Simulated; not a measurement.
# FH₅HfN₂O: single points with varied inputs

How do the results and run time of FH₅HfN₂O respond when the settings are drawn wide?

Method: the settings change from run to run; program: unnamed code, Gaussian basis.

2 further runs of the same task are left out: 2 for a known fault of the program.

### Step 1. The geometry

An earlier PBE0-D4 in a triple-zeta def2 set relaxation fixed the geometry. Hf takes a core potential in def2 sets; no spin-orbit term is included.

SMILES `[NH2][Hf]([NH2])([OH])[F]`, 10 atoms, charge 0, spin multiplicity 1.

Atoms are counted from 1 here; the program's logs count them from 0.

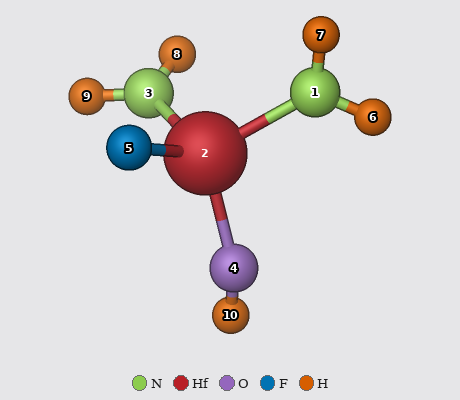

The geometry (nitrogen green, hafnium red, oxygen purple, fluorine blue, hydrogen orange); atoms are numbered from 1 in the order of the file.

### Step 2. wPBEh/x2c-TZVPPall

Options: multiplicity 3, atoms shaken by 0.08 Å, a grid of angular degree 11, high accuracy.

The input, in.yaml:

```yaml
crystal:
  periodic: [false, false, false]
  atoms:
    - {symbol: N, position_ang: [-1.357283, 0.511079, 1.031965]}
    - {symbol: Hf, position_ang: [0.285153, 0.519650, -0.265206]}
    - {symbol: N, position_ang: [1.108810, -1.279998, 0.336867]}
    - {symbol: O, position_ang: [-0.387363, 0.351815, -2.165167]}
    - {symbol: F, position_ang: [1.604409, 1.798826, -0.011267]}
    - {symbol: H, position_ang: [-2.323330, 0.620942, 0.754199]}
    - {symbol: H, position_ang: [-1.247412, 0.901546, 1.890805]}
    - {symbol: H, position_ang: [0.748547, -1.981971, 0.838275]}
    - {symbol: H, position_ang: [2.107708, -1.577708, 0.154747]}
    - {symbol: H, position_ang: [-0.610579, -0.108338, -2.933948]}
basis:
  gaussian: {orbitals: x2c-TZVPPall, final_grid: {core_spheres: 5, valence_spheres: 4, degree: 11}}
magnetization: {spin_polarized: true, initial_magnetization: 2}
hamiltonian: {xc: {name: wPBEh}}
accuracy: high
output: {forces: true}
```

Run with:

```
$ dft run in.yaml --threads 4 --pin off --events-out ev --progress --plain --max-ram 10444MiB
```

The program printed, shortened:

```text
Functional definition: wPBEh
  name "wPBEh"
  cite "Heyd, Scuseria & Ernzerhof, J. Chem. Phys. 118, 8207 (2003) doi:10.1063/1.1564060"
  cite "Krukau, Vydrov, Izmaylov & Scuseria, J. Chem. Phys. 125, 224106 (2006) doi:10.1063/1.2404663"
  cite "Heyd & Scuseria, J. Chem. Phys. 120, 7274 (2004) doi:10.1063/1.1668634"
  cite "Ernzerhof & Perdew, J. Chem. Phys. 109, 3313 (1998) doi:10.1063/1.476928"
  cite "Perdew, Burke & Ernzerhof, Phys. Rev. Lett. 77, 3865 (1996) doi:10.1103/PhysRevLett.77.3865"
  parent pbe
[...]
4931 factors; integrals over basis functions are off by at most 1.2e-7 eV
130 factors; integrals over basis functions are off by at most 1.5e-9 eV
[...]
mean field -418173.01617401 eV, -15367.5748965441 hartree, gradient 1.5e-8 eV, S^2 2.012045; 10 other end points of the search recorded, 0 dependent functions left out
[...]
reference -418173.01618035 eV, -15367.5748967769 hartree; 55, 53 occupied and 236, 238 virtual orbitals, 4931 factors
Total energy: -418173.01618035 eV, -15367.5748967769 hartree
Relativity: scalar
Atom 0 at    -1.357283     0.511079     1.031965 Å, force    -1.388228    -2.065067    -1.469215 eV/Å
Atom 1 at     0.285153     0.519650    -0.265206 Å, force    -0.317799     0.497924    -5.081792 eV/Å
Atom 2 at     1.108810    -1.279998     0.336867 Å, force     3.516581     1.791964    -1.730836 eV/Å
Atom 3 at    -0.387363     0.351815    -2.165167 Å, force     1.041811     1.345435     3.343357 eV/Å
Atom 4 at     1.604409     1.798826    -0.011267 Å, force     1.101988     0.855239     0.047711 eV/Å
Atom 5 at    -2.323330     0.620942     0.754199 Å, force    -0.142477    -0.246293    -0.003502 eV/Å
Atom 6 at    -1.247412     0.901546     1.890805 Å, force     0.267118     1.541414     3.375854 eV/Å
Atom 7 at     0.748547    -1.981971     0.838275 Å, force    -2.302226    -3.756222     2.545664 eV/Å
Atom 8 at     2.107708    -1.577708     0.154747 Å, force    -1.499064     0.914044     0.324301 eV/Å
Atom 9 at    -0.610579    -0.108338    -2.933948 Å, force    -0.277704    -0.878439    -1.351542 eV/Å
Dipole moment:    -0.316548    -0.736532     0.371432 e Å
```

It took 2.1 min on 4 threads of Arm Neoverse V2, shared host; peak memory 3.8 GiB.

Largest force 5.116 eV/Å, dipole 4.24 D, ⟨S²⟩ 2.012.

### Step 3. rPW86-PBE/def2-mTZVP

Set apart from the defaults: charge +1, multiplicity 2, high accuracy.

The input, in.yaml:

```yaml
crystal:
  periodic: [false, false, false]
  atoms:
    - {symbol: N, position_ang: [-1.352325, 0.665996, 1.006236]}
    - {symbol: Hf, position_ang: [0.260096, 0.446111, -0.214310]}
    - {symbol: N, position_ang: [1.181600, -1.278716, 0.358525]}
    - {symbol: O, position_ang: [-0.419823, 0.368299, -2.022672]}
    - {symbol: F, position_ang: [1.559084, 1.857195, -0.020304]}
    - {symbol: H, position_ang: [-2.316986, 0.648003, 0.707329]}
    - {symbol: H, position_ang: [-1.321296, 0.918908, 1.984063]}
    - {symbol: H, position_ang: [0.759958, -2.009958, 0.912456]}
    - {symbol: H, position_ang: [2.135688, -1.538557, 0.150619]}
    - {symbol: H, position_ang: [-0.485995, -0.077291, -2.861932]}
basis:
  gaussian: {orbitals: def2-mTZVP}
total_charge: 1
magnetization: {spin_polarized: true, initial_magnetization: 1}
hamiltonian: {xc: {name: rPW86-PBE}}
accuracy: high
output: {forces: true}
```

Same command.

The program printed, shortened:

```text
Functional definition: rPW86-PBE
  name "rPW86-PBE"
  cite "Murray, Lee & Langreth, J. Chem. Theory Comput. 5, 2754 (2009) doi:10.1021/ct900365q"
  cite "Perdew, Burke & Ernzerhof, Phys. Rev. Lett. 77, 3865 (1996) doi:10.1103/PhysRevLett.77.3865"
  parent pbe
[...]
2656 factors; integrals over basis functions are off by at most 7.9e-8 eV
[...]
mean field -9149.86453689 eV, -336.2513197297 hartree, gradient 1.6e-8 eV, S^2 0.757300; 3 other end points of the search recorded, 0 dependent functions left out
[...]
reference -9149.86455233 eV, -336.2513202972 hartree; 24, 23 occupied and 108, 109 virtual orbitals, 2656 factors
Total energy: -9149.86455233 eV, -336.2513202972 hartree
Atom 0 at    -1.352325     0.665996     1.006236 Å, force    -0.561189     0.081087     0.609863 eV/Å
Atom 1 at     0.260096     0.446111    -0.214310 Å, force     0.621487     1.821561    -2.071771 eV/Å
Atom 2 at     1.181600    -1.278716     0.358525 Å, force     0.436999    -0.760135     0.429286 eV/Å
Atom 3 at    -0.419823     0.368299    -2.022672 Å, force     0.155697     0.233328     1.272792 eV/Å
Atom 4 at     1.559084     1.857195    -0.020304 Å, force    -0.161535    -0.227763     0.047396 eV/Å
Atom 5 at    -2.316986     0.648003     0.707329 Å, force    -0.718720    -0.080077    -0.114842 eV/Å
Atom 6 at    -1.321296     0.918908     1.984063 Å, force    -0.067769     0.271641     0.677336 eV/Å
Atom 7 at     0.759958    -2.009958     0.912456 Å, force    -0.311069    -0.779274     0.124747 eV/Å
Atom 8 at     2.135688    -1.538557     0.150619 Å, force     0.745503    -0.174156     0.041522 eV/Å
Atom 9 at    -0.485995    -0.077291    -2.861932 Å, force    -0.139404    -0.386213    -1.016331 eV/Å
Dipole moment:    -0.461485    -0.968549     0.429228 e Å
```

It took 26 s on 4 threads of Arm Neoverse V2, shared host; peak memory 1.1 GiB.

Largest force 2.828 eV/Å, ⟨S²⟩ 0.757.

### Step 4. B97M-V/def2-TZVPD

This run has charge -1, multiplicity 2, density fitting with def2-universal-jkfit.

Changes to in.yaml since step 3:

```diff
@@ -14,7 +14,5 @@
 basis:
-  gaussian: {orbitals: def2-mTZVP}
-total_charge: 1
+  gaussian: {orbitals: def2-TZVPD, fitting: {mean_field: def2-universal-jkfit}}
+total_charge: -1
 magnetization: {spin_polarized: true, initial_magnetization: 1}
-hamiltonian: {xc: {name: rPW86-PBE}}
-accuracy: high
-output: {forces: true}
+hamiltonian: {xc: {name: B97M-V}}
```

Same command.

The program printed, shortened:

```text
Functional definition: B97M-V
  name "B97M-V"
  cite "Mardirossian & Head-Gordon, J. Chem. Phys. 142, 074111 (2015) doi:10.1063/1.4907719"
  cite "Becke, J. Chem. Phys. 107, 8554 (1997) doi:10.1063/1.475007"
  cite "Vydrov & Van Voorhis, J. Chem. Phys. 133, 244103 (2010) doi:10.1063/1.3521275"
  # Of w^i u^j: cxij and so on, Table III.
[...]
  gx(w, u) = cx00 + cx01*u + cx02*u^2 + (cx10 + cx11*u)*w
  gss(w, u) = css00 + css02*u^2 + css10*w + (css32*w^3 + css42*w^4)*u^2
  gos(w, u) = cos00 + cos01*u + cos03*u^3 + cos10*w + cos32*w^3*u^2
[...]
      + integral(e_c_pw_mod_opposite_spin*gos(b97_w_opposite, b97_u_opposite)) + vv10(b, c)
625 factors; integrals over basis functions are off by at most 1.6e0 eV
[...]
mean field -9140.03208399 eV, -335.8899837503 hartree, gradient 6.6e-5 eV, S^2 0.752101; 4 other end points of the search recorded, 0 dependent functions left out
reference -9140.03216125 eV, -335.8899865896 hartree; 25, 24 occupied and 217, 218 virtual orbitals, 625 factors
Total energy: -9140.03216125 eV, -335.8899865896 hartree
```

It took 26 s on 4 threads of Arm Neoverse V2, shared host; peak memory 0.79 GiB.

⟨S²⟩ 0.752.

### Step 5. SPW92/def2-SVP

Set apart from the defaults: charge -1, multiplicity 2, restricted open-shell orbitals.

Changes to in.yaml since step 4:

```diff
@@ -14,5 +14,6 @@
 basis:
-  gaussian: {orbitals: def2-TZVPD, fitting: {mean_field: def2-universal-jkfit}}
+  gaussian: {orbitals: def2-SVP}
 total_charge: -1
-magnetization: {spin_polarized: true, initial_magnetization: 1}
-hamiltonian: {xc: {name: B97M-V}}
+magnetization: {spin_polarized: false, initial_magnetization: 1}
+hamiltonian: {xc: {name: SPW92}}
+output: {forces: true}
```

The command is unchanged.

The program printed, shortened:

```text
Functional definition: SPW92
  name "SPW92"
  cite "Dirac, Proc. Camb. Phil. Soc. 26, 376 (1930) doi:10.1017/S0305004100016108"
  cite "Slater, Phys. Rev. 81, 385 (1951) doi:10.1103/PhysRev.81.385"
  cite "Perdew & Wang, Phys. Rev. B 45, 13244 (1992) doi:10.1103/PhysRevB.45.13244"
[...]
1239 factors; their error is unknown
[...]
mean field -9071.34655587 eV, -333.3658371487 hartree, gradient 1.1e-5 eV, S^2 0.750000; 7 other end points of the search recorded, 0 dependent functions left out
[...]
reference -9071.34661322 eV, -333.3658392561 hartree; 25, 24 occupied and 88, 89 virtual orbitals, 1239 factors
Total energy: -9071.34661322 eV, -333.3658392561 hartree
Atom 0 at    -1.352325     0.665996     1.006236 Å, force     0.747680    -0.192096    -0.599698 eV/Å
Atom 1 at     0.260096     0.446111    -0.214310 Å, force    -0.098260    -0.386311     0.099574 eV/Å
Atom 2 at     1.181600    -1.278716     0.358525 Å, force    -0.409646     0.880818    -0.153506 eV/Å
Atom 3 at    -0.419823     0.368299    -2.022672 Å, force    -0.114052     0.788488     0.827822 eV/Å
Atom 4 at     1.559084     1.857195    -0.020304 Å, force     0.219599     0.174032    -0.007488 eV/Å
Atom 5 at    -2.316986     0.648003     0.707329 Å, force    -0.976536    -0.069942    -0.439844 eV/Å
Atom 6 at    -1.321296     0.918908     1.984063 Å, force     0.191941     0.241686     0.959467 eV/Å
Atom 7 at     0.759958    -2.009958     0.912456 Å, force    -0.542210    -0.649065     0.526906 eV/Å
Atom 8 at     2.135688    -1.538557     0.150619 Å, force     0.981856    -0.154882    -0.320654 eV/Å
Atom 9 at    -0.485995    -0.077291    -2.861932 Å, force    -0.000372    -0.632730    -0.892579 eV/Å
Dipole moment:    -0.130261    -0.147839    -0.028633 e Å
```

It took 2.6 s on 4 threads of Arm Neoverse V2, shared host.

Largest force 1.149 eV/Å.

### Step 6. PBEsol/def2-SVP

This run has D3(BJ) dispersion, high accuracy.

Changes to in.yaml since step 5:

```diff
@@ -15,5 +15,4 @@
   gaussian: {orbitals: def2-SVP}
-total_charge: -1
-magnetization: {spin_polarized: false, initial_magnetization: 1}
-hamiltonian: {xc: {name: SPW92}}
+hamiltonian: {xc: {name: PBEsol}, dispersion: d3bj}
+accuracy: high
 output: {forces: true}
```

Launched as before.

The program printed, shortened:

```text
Functional definition: PBEsol
  name "PBEsol"
  cite "Perdew et al., Phys. Rev. Lett. 100, 136406 (2008) doi:10.1103/PhysRevLett.100.136406"
  cite "Perdew, Burke & Ernzerhof, Phys. Rev. Lett. 77, 3865 (1996) doi:10.1103/PhysRevLett.77.3865"
  parent pbesol
[...]
2625 factors; integrals over basis functions are off by at most 9.2e-9 eV
[...]
mean field -9095.73434617 eV, -334.2620719116 hartree, gradient 9.8e-9 eV, S^2 0.000000; 0 other end points of the search recorded, 0 dependent functions left out
[...]
reference -9095.73435258 eV, -334.2620721472 hartree; 24, 24 occupied and 89, 89 virtual orbitals, 2625 factors
Total energy: -9095.80867749 eV, -334.2648035373 hartree
Atom 0 at    -1.352325     0.665996     1.006236 Å, force     0.690978    -0.228091    -0.525399 eV/Å
Atom 1 at     0.260096     0.446111    -0.214310 Å, force    -0.015442     0.091863     0.050283 eV/Å
Atom 2 at     1.181600    -1.278716     0.358525 Å, force    -0.427225     0.739723    -0.231624 eV/Å
Atom 3 at    -0.419823     0.368299    -2.022672 Å, force     0.014975     0.333610     0.658150 eV/Å
Atom 4 at     1.559084     1.857195    -0.020304 Å, force     0.105244     0.067717     0.034408 eV/Å
Atom 5 at    -2.316986     0.648003     0.707329 Å, force    -0.761069    -0.020960    -0.224213 eV/Å
Atom 6 at    -1.321296     0.918908     1.984063 Å, force     0.029604     0.217860     0.772675 eV/Å
Atom 7 at     0.759958    -2.009958     0.912456 Å, force    -0.314401    -0.595300     0.424326 eV/Å
Atom 8 at     2.135688    -1.538557     0.150619 Å, force     0.748011    -0.211240    -0.172671 eV/Å
Atom 9 at    -0.485995    -0.077291    -2.861932 Å, force    -0.070675    -0.395183    -0.785937 eV/Å
Dipole moment:    -0.267068    -0.482519    -0.014981 e Å
```

Run time: 3.8 s. Hardware: 4 threads of Arm Neoverse V2, shared host.

Largest force 0.898 eV/Å, dipole 2.65 D.

[end of part 1 of 2]
